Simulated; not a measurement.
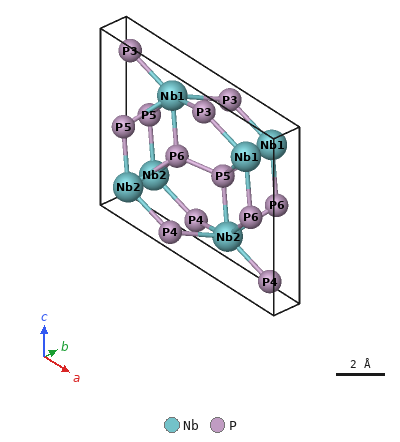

**Figure 1.** The structure as given in the input (ball-and-stick view of the cell 2 times as large as that of the calculation, set on its symmetry axes, seen slightly off an axis; atoms are numbered from 1 in the order of the input).

## Geometry relaxation of NbP₂ (part 1 of 2)

System: NbP₂ (C2/m, 6 atoms in the cell).
Method: DFT PBE, scalar-relativistic, plane waves, PAW, no spin polarisation.

The structure derives from a Materials Project entry. Figures and captions count atoms from 1; the log counts them from 0 in places.

Output:
```
Engine: dft, x86_64-unknown-linux-gnu
Pseudopotentials: kind: paw
Pseudopotential: Nb, paw, valence charge 13, recommended cutoff 420 eV (normal), Nb.paw
Pseudopotential: P, paw, valence charge 5, recommended cutoff 420 eV (normal), P.paw
Functional definition: PBE
  parameter kappa = 0.804
  parameter beta = 0.06672455060314922
  exchange = pbe_x(kappa = kappa, mu = beta*pi^2/3)
  correlation = pbe_c(beta = beta)
Crystal: 6 atoms, lattice volume = 97.236 Å³
Basis set: ecut = 420 eV, 1899 PW (Γ), exchange–correlation on 64×64×108 points (8 copies of the dense FFT grid, shifted against one another)
Bands: 29, of which v1, the nominal top of the filled ones, is band 23 counted from 1 (22 counted from 0)
Symmetry: 4 space group operations
Space group: C2/m (ITA 12), of the structure as read, at distance tolerance 4.6e-5 Å
k-points: 117 of 400
Non-local potential: Nb, projectors of the file, l = 0: 3, l = 1: 2, l = 2: 2, l = 3: 1
Non-local potential: P, projectors of the file, l = 0: 2, l = 1: 2, l = 2: 2
PAW form: soft (Blöchl's): semilocal exchange-correlation on the pseudo side does not see the compensation charge
PAW one-centre angular grid: Nb, 590 points (default); XC on 64 Gauss nodes
PAW one-centre angular grid: P, 110 points (default); XC on 64 Gauss nodes
Initial density: superposition of atomic densities (neutral atoms: chi_scale 0, normalization atom), corrected by the library's trained network
Initial wavefunctions: pseudopotential atomic-orbital guess
Functional: x = pbe(κ = 0.804, μ = 0.2195149727645171), c = pbe(β = 0.06672455060314922)
SCF iter   1: F=—  HF=-12131.629385 eV  |F-HF|=—  |Δ(HF+E_count)|=         —  Δρ=5.59e-3  dr2=2.35e-2  ethr=1.77e-3  ⟨swp⟩=6.4  Hψ=17002  notcnv=0  defer=1
preconditioner: auto → Kerker (q_TF=auto, 2.408 Å⁻¹)  [metal: Δε(μ)=0.026 eV  Ē_g=7.121 eV  σ=0.050 eV  W_gap=0.28  n_scr=20 (ndim 8)  ℏωp=20.6 eV  f_vac=0.000  D(μ)=0.38/eV (n_scr^D=0)]
SCF iter   2: F=—  HF=-12131.632579 eV  |F-HF|=—  |Δ(HF+E_count)|=   3.19e-3  Δρ=3.22e-3  dr2=8.99e-3  ethr=5.11e-5  ⟨swp⟩=1.2  Hψ=4359  notcnv=0  defer=6
SCF iter   3: F=—  HF=-12131.633954 eV  |F-HF|=—  |Δ(HF+E_count)|=   1.37e-3  Δρ=3.03e-4  dr2=2.31e-4  ethr=1.95e-5  ⟨swp⟩=2.1  Hψ=4342  notcnv=0  defer=6
SCF iter   4: F=—  HF=-12131.633933 eV  |F-HF|=—  |Δ(HF+E_count)|=   2.10e-5  Δρ=1.13e-4  dr2=2.34e-5  ethr=5.01e-7  ⟨swp⟩=2.3  Hψ=4501  notcnv=0  defer=6
SCF iter   5: F=—  HF=-12131.633929 eV  |F-HF|=—  |Δ(HF+E_count)|=   3.63e-6  Δρ=2.54e-5  dr2=7.47e-7  ethr=5.09e-8  ⟨swp⟩=2.0  Hψ=4336  notcnv=0  defer=6
SCF iter   6: F=-12131.633929 eV  HF=-12131.633929 eV  |F-HF|=1.24e-8  |Δ(HF+E_count)|=   8.75e-8  Δρ=6.52e-6  dr2=6.75e-8  ethr=2.17e-10  ⟨swp⟩=9.1  Hψ=15519  notcnv=0
SCF 1 converged in 6 iterations: F = -12131.633929 eV  dr2 = 6.75e-8
  greatest PAW one-centre occupation: 0.998 electrons in one spin orbital (limit 2), on the Nb atom at site 1 (counted from 0), in its partial waves of l = 0
relax step   1: F+E_penalty+E_count = -12131.63392921 eV  Δ(F+E_penalty+E_count) = +0.000e0 eV  max|allowed force component| = 2.259e-1 eV/Å  Δτ_max = 0.0000 Å  P = -0.722 GPa  Ω = 97.236 Å³  fix = [volume]  reactions: volume -0.722 GPa  (6 SCF iters, dr2 threshold 1.00e-7 eV, accepted)
Basis set: ecut = 420 eV, 1897 PW (Γ), exchange–correlation on 64×64×108 points (8 copies of the dense FFT grid, shifted against one another)
Initial density: handed on by an earlier stage of this run
Initial wavefunctions: those handed on with the density
iter 1 solved again at ethr=7.10e-6 eV; its pass at ethr=3.10e-3 eV (dr2=3.27e-3 eV) is discarded
SCF iter   1: F=—  HF=-12131.635628 eV  |F-HF|=—  |Δ(HF+E_count)|=         —  Δρ=1.24e-3  dr2=3.40e-3  ethr=7.10e-6  ⟨swp⟩=1.9  Hψ=18375  notcnv=0
preconditioner: auto → Resta (q_TF=auto, 2.408 Å⁻¹)  ε∞=9.4  [insulator: Δε(μ)=0.062 eV  Ē_g=7.109 eV  σ=0.050 eV  W_gap=0.62  n_scr=20 (ndim 8)  ℏωp=20.6 eV  f_vac=0.000  D(μ)=0.37/eV (n_scr^D=0)  ε∞_Penn≈9.4]
SCF iter   2: F=—  HF=-12131.635126 eV  |F-HF|=—  |Δ(HF+E_count)|=   5.01e-4  Δρ=6.45e-4  dr2=7.92e-4  ethr=7.10e-6  ⟨swp⟩=1.1  Hψ=3404  notcnv=0
SCF iter   3: F=—  HF=-12131.634948 eV  |F-HF|=—  |Δ(HF+E_count)|=   1.78e-4  Δρ=1.00e-4  dr2=1.86e-5  ethr=1.72e-6  ⟨swp⟩=2.3  Hψ=4563  notcnv=0
SCF iter   4: F=—  HF=-12131.634942 eV  |F-HF|=—  |Δ(HF+E_count)|=   6.50e-6  Δρ=2.12e-5  dr2=3.77e-7  ethr=4.04e-8  ⟨swp⟩=2.0  Hψ=4541  notcnv=0
iter 5 did not close the SCF: its close was put off for the readings that it lacked (scf_convergence_deferred on its scf_iter line)
SCF iter   5: F=-12131.634942 eV  HF=-12131.634942 eV  |F-HF|=2.35e-9  |Δ(HF+E_count)|=   3.53e-8  Δρ=4.59e-6  dr2=2.28e-8  ethr=8.20e-10  ⟨swp⟩=2.6  Hψ=5735  notcnv=0
SCF iter   6: F=-12131.634942 eV  HF=-12131.634942 eV  |F-HF|=2.58e-10  |Δ(HF+E_count)|=   2.60e-9  Δρ=9.23e-7  dr2=1.32e-9  ethr=4.96e-11  ⟨swp⟩=1.9  Hψ=10493  notcnv=0
SCF 2 converged in 6 iterations: F = -12131.634942 eV  dr2 = 1.32e-9
relax step   2: F+E_penalty+E_count = -12131.63494183 eV  Δ(F+E_penalty+E_count) = -1.013e-3 eV  max|allowed force component| = 1.909e-1 eV/Å  Δτ_max = 0.0105 Å  P = -1.125 GPa  Ω = 97.236 Å³  energy of the carried Pulay correction = -1.076e-17 eV  fix = [volume]  reactions: volume -1.125 GPa  (6 SCF iters, dr2 threshold 6.00e-7 eV, accepted)
iter 1 solved again at ethr=3.56e-7 eV; its pass at ethr=3.10e-3 eV (dr2=1.64e-4 eV) is discarded
SCF iter   1: F=—  HF=-12131.638309 eV  |F-HF|=—  |Δ(HF+E_count)|=         —  Δρ=5.13e-4  dr2=2.10e-4  ethr=3.56e-7  ⟨swp⟩=3.0  Hψ=19937  notcnv=0
preconditioner: auto → Resta (q_TF=auto, 2.408 Å⁻¹)  ε∞=9.4  [insulator: Δε(μ)=0.061 eV  Ē_g=7.118 eV  σ=0.050 eV  W_gap=0.61  n_scr=20 (ndim 8)  ℏωp=20.6 eV  f_vac=0.000  D(μ)=0.38/eV (n_scr^D=0)  ε∞_Penn≈9.4]
SCF iter   2: F=—  HF=-12131.638268 eV  |F-HF|=—  |Δ(HF+E_count)|=   4.05e-5  Δρ=2.82e-4  dr2=6.43e-5  ethr=3.56e-7  ⟨swp⟩=1.3  Hψ=3707  notcnv=0
SCF iter   3: F=—  HF=-12131.638256 eV  |F-HF|=—  |Δ(HF+E_count)|=   1.25e-5  Δρ=3.04e-5  dr2=6.82e-7  ethr=1.40e-7  ⟨swp⟩=2.2  Hψ=5208  notcnv=0
iter 4 did not close the SCF: its close was put off for the readings that it lacked (scf_convergence_deferred on its scf_iter line)
SCF iter   4: F=-12131.638256 eV  HF=-12131.638256 eV  |F-HF|=5.51e-9  |Δ(HF+E_count)|=   1.44e-7  Δρ=5.33e-6  dr2=2.67e-8  ethr=1.48e-9  ⟨swp⟩=2.5  Hψ=5921  notcnv=0
iter 5 did not close the SCF: its close was put off for the readings that it lacked (scf_convergence_deferred on its scf_iter line)
SCF iter   5: F=-12131.638256 eV  HF=-12131.638256 eV  |F-HF|=4.40e-10  |Δ(HF+E_count)|=   9.23e-9  Δρ=1.17e-6  dr2=1.55e-9  ethr=5.81e-11  ⟨swp⟩=2.5  Hψ=5121  notcnv=0
SCF iter   6: F=-12131.638256 eV  HF=-12131.638256 eV  |F-HF|=1.27e-11  |Δ(HF+E_count)|=  6.71e-10  Δρ=2.67e-7  dr2=9.08e-11  ethr=3.37e-12  ⟨swp⟩=1.1  Hψ=8816  notcnv=0
SCF 3 converged in 6 iterations: F = -12131.638256 eV  dr2 = 9.08e-11
relax step   3: F+E_penalty+E_count = -12131.63825580 eV  Δ(F+E_penalty+E_count) = -3.314e-3 eV  max|allowed force component| = 1.100e-1 eV/Å  Δτ_max = 0.0052 Å  P = -0.943 GPa  Ω = 97.236 Å³  fix = [volume]  reactions: volume -0.943 GPa  (6 SCF iters, dr2 threshold 6.00e-7 eV, accepted)
iter 1 solved again at ethr=1.13e-6 eV; its pass at ethr=3.10e-3 eV (dr2=5.20e-4 eV) is discarded
SCF iter   1: F=—  HF=-12131.638961 eV  |F-HF|=—  |Δ(HF+E_count)|=         —  Δρ=6.58e-4  dr2=5.40e-4  ethr=1.13e-6  ⟨swp⟩=2.5  Hψ=17112  notcnv=0
preconditioner: auto → Resta (q_TF=auto, 2.408 Å⁻¹)  ε∞=9.4  [insulator: Δε(μ)=0.050 eV  Ē_g=7.118 eV  σ=0.050 eV  W_gap=0.52  n_scr=20 (ndim 8)  ℏωp=20.6 eV  f_vac=0.000  D(μ)=0.41/eV (n_scr^D=0)  ε∞_Penn≈9.4]
SCF iter   2: F=—  HF=-12131.638878 eV  |F-HF|=—  |Δ(HF+E_count)|=   8.27e-5  Δρ=3.56e-4  dr2=1.35e-4  ethr=1.13e-6  ⟨swp⟩=1.1  Hψ=3403  notcnv=0
SCF iter   3: F=—  HF=-12131.638848 eV  |F-HF|=—  |Δ(HF+E_count)|=   3.04e-5  Δρ=5.68e-5  dr2=4.46e-6  ethr=2.94e-7  ⟨swp⟩=2.6  Hψ=4932  notcnv=0
iter 4 did not close the SCF: its close was put off for the readings that it lacked (scf_convergence_deferred on its scf_iter line)
SCF iter   4: F=-12131.638847 eV  HF=-12131.638847 eV  |F-HF|=1.82e-8  |Δ(HF+E_count)|=   6.35e-7  Δρ=1.01e-5  dr2=6.48e-8  ethr=9.70e-9  ⟨swp⟩=2.1  Hψ=4507  notcnv=0
iter 5 did not close the SCF: its close was put off for the readings that it lacked (scf_convergence_deferred on its scf_iter line)
SCF iter   5: F=-12131.638847 eV  HF=-12131.638847 eV  |F-HF|=5.46e-10  |Δ(HF+E_count)|=   2.42e-8  Δρ=2.02e-6  dr2=3.93e-9  ethr=1.41e-10  ⟨swp⟩=2.1  Hψ=5129  notcnv=0
SCF iter   6: F=-12131.638847 eV  HF=-12131.638847 eV  |F-HF|=0.00e0  |Δ(HF+E_count)|=  7.49e-10  Δρ=3.43e-7  dr2=1.42e-10  ethr=8.55e-12  ⟨swp⟩=1.2  Hψ=8789  notcnv=0
SCF 4 converged in 6 iterations: F = -12131.638847 eV  dr2 = 1.42e-10
relax step   4: F+E_penalty+E_count = -12131.63884741 eV  Δ(F+E_penalty+E_count) = -5.916e-4 eV  max|allowed force component| = 2.210e-2 eV/Å  Δτ_max = 0.0078 Å  P = -0.949 GPa  Ω = 97.236 Å³  energy of the carried Pulay correction = -8.067e-18 eV  fix = [volume]  reactions: volume -0.949 GPa  (6 SCF iters, dr2 threshold 6.00e-7 eV, accepted)
iter 1 solved again at ethr=7.52e-7 eV; its pass at ethr=3.10e-3 eV (dr2=3.46e-4 eV) is discarded
SCF iter   1: F=—  HF=-12131.638841 eV  |F-HF|=—  |Δ(HF+E_count)|=         —  Δρ=6.25e-4  dr2=3.48e-4  ethr=7.52e-7  ⟨swp⟩=2.1  Hψ=17579  notcnv=0
preconditioner: auto → Resta (q_TF=auto, 2.408 Å⁻¹)  ε∞=9.4  [insulator: Δε(μ)=0.060 eV  Ē_g=7.119 eV  σ=0.050 eV  W_gap=0.60  n_scr=20 (ndim 8)  ℏωp=20.6 eV  f_vac=0.000  D(μ)=0.38/eV (n_scr^D=0)  ε∞_Penn≈9.4]
SCF iter   2: F=—  HF=-12131.638785 eV  |F-HF|=—  |Δ(HF+E_count)|=   5.60e-5  Δρ=3.50e-4  dr2=9.67e-5  ethr=7.52e-7  ⟨swp⟩=1.0  Hψ=3395  notcnv=0
SCF iter   3: F=—  HF=-12131.638759 eV  |F-HF|=—  |Δ(HF+E_count)|=   2.60e-5  Δρ=4.44e-5  dr2=2.38e-6  ethr=2.10e-7  ⟨swp⟩=2.1  Hψ=5458  notcnv=0
SCF iter   4: F=—  HF=-12131.638761 eV  |F-HF|=—  |Δ(HF+E_count)|=   1.87e-6  Δρ=9.26e-6  dr2=5.52e-8  ethr=5.17e-9  ⟨swp⟩=2.6  Hψ=5412  notcnv=0
iter 5 did not close the SCF: its close was put off for the readings that it lacked (scf_convergence_deferred on its scf_iter line)
SCF iter   5: F=-12131.638761 eV  HF=-12131.638761 eV  |F-HF|=8.44e-10  |Δ(HF+E_count)|=   2.95e-8  Δρ=1.65e-6  dr2=2.42e-9  ethr=1.20e-10  ⟨swp⟩=2.3  Hψ=4972  notcnv=0
SCF iter   6: F=-12131.638761 eV  HF=-12131.638761 eV  |F-HF|=5.64e-11  |Δ(HF+E_count)|=   1.16e-9  Δρ=3.36e-7  dr2=1.16e-10  ethr=5.26e-12  ⟨swp⟩=2.1  Hψ=10351  notcnv=0
SCF 5 converged in 6 iterations: F = -12131.638761 eV  dr2 = 1.16e-10
relax step   5: F+E_penalty+E_count = -12131.63876092 eV  Δ(F+E_penalty+E_count) = +8.649e-5 eV  max|allowed force component| = 2.934e-2 eV/Å  Δτ_max = 0.0061 Å  P = -0.944 GPa  Ω = 97.236 Å³  energy of the carried Pulay correction = -2.689e-18 eV  fix = [volume]  (6 SCF iters, dr2 threshold 3.05e-8 eV, rejected (line search))
iter 1 solved again at ethr=2.83e-7 eV; its pass at ethr=3.10e-3 eV (dr2=1.30e-4 eV) is discarded
SCF iter   1: F=—  HF=-12131.639021 eV  |F-HF|=—  |Δ(HF+E_count)|=         —  Δρ=3.47e-4  dr2=1.28e-4  ethr=2.83e-7  ⟨swp⟩=2.1  Hψ=17576  notcnv=0
preconditioner: auto → Resta (q_TF=auto, 2.408 Å⁻¹)  ε∞=9.4  [insulator: Δε(μ)=0.057 eV  Ē_g=7.121 eV  σ=0.050 eV  W_gap=0.58  n_scr=20 (ndim 8)  ℏωp=20.6 eV  f_vac=0.000  D(μ)=0.39/eV (n_scr^D=0)  ε∞_Penn≈9.4]
SCF iter   2: F=—  HF=-12131.639002 eV  |F-HF|=—  |Δ(HF+E_count)|=   1.85e-5  Δρ=1.91e-4  dr2=3.33e-5  ethr=2.78e-7  ⟨swp⟩=1.0  Hψ=3398  notcnv=0
SCF iter   3: F=—  HF=-12131.638991 eV  |F-HF|=—  |Δ(HF+E_count)|=   1.14e-5  Δρ=2.72e-5  dr2=1.03e-6  ethr=7.24e-8  ⟨swp⟩=2.2  Hψ=5134  notcnv=0
SCF iter   4: F=—  HF=-12131.638990 eV  |F-HF|=—  |Δ(HF+E_count)|=   5.51e-7  Δρ=5.44e-6  dr2=2.06e-8  ethr=2.25e-9  ⟨swp⟩=2.4  Hψ=4838  notcnv=0
iter 5 did not close the SCF: its close was put off for the readings that it lacked (scf_convergence_deferred on its scf_iter line)
SCF iter   5: F=-12131.638990 eV  HF=-12131.638990 eV  |F-HF|=1.95e-10  |Δ(HF+E_count)|=   8.51e-9  Δρ=9.54e-7  dr2=8.92e-10  ethr=4.49e-11  ⟨swp⟩=2.3  Hψ=5286  notcnv=0
SCF iter   6: F=-12131.638990 eV  HF=-12131.638990 eV  |F-HF|=1.46e-11  |Δ(HF+E_count)|=  3.47e-10  Δρ=2.10e-7  dr2=4.95e-11  ethr=1.94e-12  ⟨swp⟩=2.3  Hψ=11710  notcnv=0
SCF 6 converged in 6 iterations: F = -12131.638990 eV  dr2 = 4.95e-11
relax step   6: F+E_penalty+E_count = -12131.63899008 eV  Δ(F+E_penalty+E_count) = -1.427e-4 eV  max|allowed force component| = 8.749e-4 eV/Å  Δτ_max = 0.0027 Å  P = -0.937 GPa  Ω = 97.236 Å³  energy of the carried Pulay correction = -2.689e-18 eV  fix = [volume]  reactions: volume -0.937 GPa  (6 SCF iters, accepted)
Initial wavefunctions: pseudopotential atomic-orbital guess (no wavefunctions were taken with the density)
iter 1 solved again at ethr=4.07e-8 eV; its pass at ethr=3.10e-3 eV (dr2=1.87e-5 eV) is discarded
SCF iter   1: F=—  HF=-12131.638993 eV  |F-HF|=—  |Δ(HF+E_count)|=         —  Δρ=8.28e-6  dr2=4.09e-9  ethr=4.07e-8  ⟨swp⟩=3.2  Hψ=26315  notcnv=0
preconditioner: auto → Resta (q_TF=auto, 2.408 Å⁻¹)  ε∞=9.4  [insulator: Δε(μ)=0.056 eV  Ē_g=7.120 eV  σ=0.050 eV  W_gap=0.57  n_scr=20 (ndim 8)  ℏωp=20.6 eV  f_vac=0.000  D(μ)=0.39/eV (n_scr^D=0)  ε∞_Penn≈9.4]
SCF iter   2: F=—  HF=-12131.638991 eV  |F-HF|=—  |Δ(HF+E_count)|=   2.52e-6  Δρ=4.24e-6  dr2=1.02e-9  ethr=8.88e-12  ⟨swp⟩=3.0  Hψ=6986  notcnv=0
iter 3 did not close the SCF: its close was put off for the readings that it lacked (scf_convergence_deferred on its scf_iter line)
SCF iter   3: F=-12131.638991 eV  HF=-12131.638991 eV  |F-HF|=1.00e-10  |Δ(HF+E_count)|=   5.25e-8  Δρ=2.57e-7  dr2=1.69e-11  ethr=2.21e-12  ⟨swp⟩=2.1  Hψ=5647  notcnv=0
iter 4 did not close the SCF: its close was put off for the readings that it lacked (scf_convergence_deferred on its scf_iter line)
SCF iter   4: F=-12131.638991 eV  HF=-12131.638991 eV  |F-HF|=0.00e0  |Δ(HF+E_count)|=  1.04e-10  Δρ=6.21e-8  dr2=3.11e-12  ethr=1.00e-12  ⟨swp⟩=1.0  Hψ=3393  notcnv=0
iter 5 did not close the SCF: its close was put off for the readings that it lacked (scf_convergence_deferred on its scf_iter line)
SCF iter   5: F=-12131.638991 eV  HF=-12131.638991 eV  |F-HF|=0.00e0  |Δ(HF+E_count)|=    0.00e0  Δρ=1.27e-8  dr2=2.32e-13  ethr=1.00e-12  ⟨swp⟩=1.0  Hψ=3393  notcnv=0
iter 6 did not close the SCF: its close was put off for the readings that it lacked (scf_convergence_deferred on its scf_iter line)
SCF iter   6: F=-12131.638991 eV  HF=-12131.638991 eV  |F-HF|=0.00e0  |Δ(HF+E_count)|=  1.82e-12  Δρ=3.67e-9  dr2=2.58e-14  ethr=1.00e-12  ⟨swp⟩=1.0  Hψ=3393  notcnv=0
SCF iter   7: F=-12131.638991 eV  HF=-12131.638991 eV  |F-HF|=5.46e-12  |Δ(HF+E_count)|=  1.82e-12  Δρ=6.35e-10  dr2=3.97e-16  ethr=1.00e-12  ⟨swp⟩=1.0  Hψ=7348  notcnv=0
SCF 7 converged in 7 iterations: F = -12131.638991 eV  dr2 = 3.97e-16
relax step   7: F+E_penalty+E_count = -12131.63899059 eV  Δ(F+E_penalty+E_count) = -5.098e-7 eV  max|allowed force component| = 8.777e-4 eV/Å  Δτ_max = 0.0000 Å  P = -0.937 GPa  Ω = 97.236 Å³  fix = [volume]  reactions: volume -0.937 GPa  stress off target by 7.64e-3 GPa on what of the cell is left free  SCF on the basis re-selected at this cell (its energy is not comparable with the rows above)  (7 SCF iters)
```

Time and hardware: the PBE fixed-volume relaxation behind this (6 atoms in its input) needed 12 s of wall time on 8 threads of Intel Xeon Platinum 8488C (Sapphire Rapids), with a peak memory of 0.72 GiB. Command: `dft run input.yaml --threads 8 --pin off --max-ram 15360MiB --backend cpu --events-out ev --progress --plain --runs-dir out`. The host was shared, so the time is rough. The program was a development build.
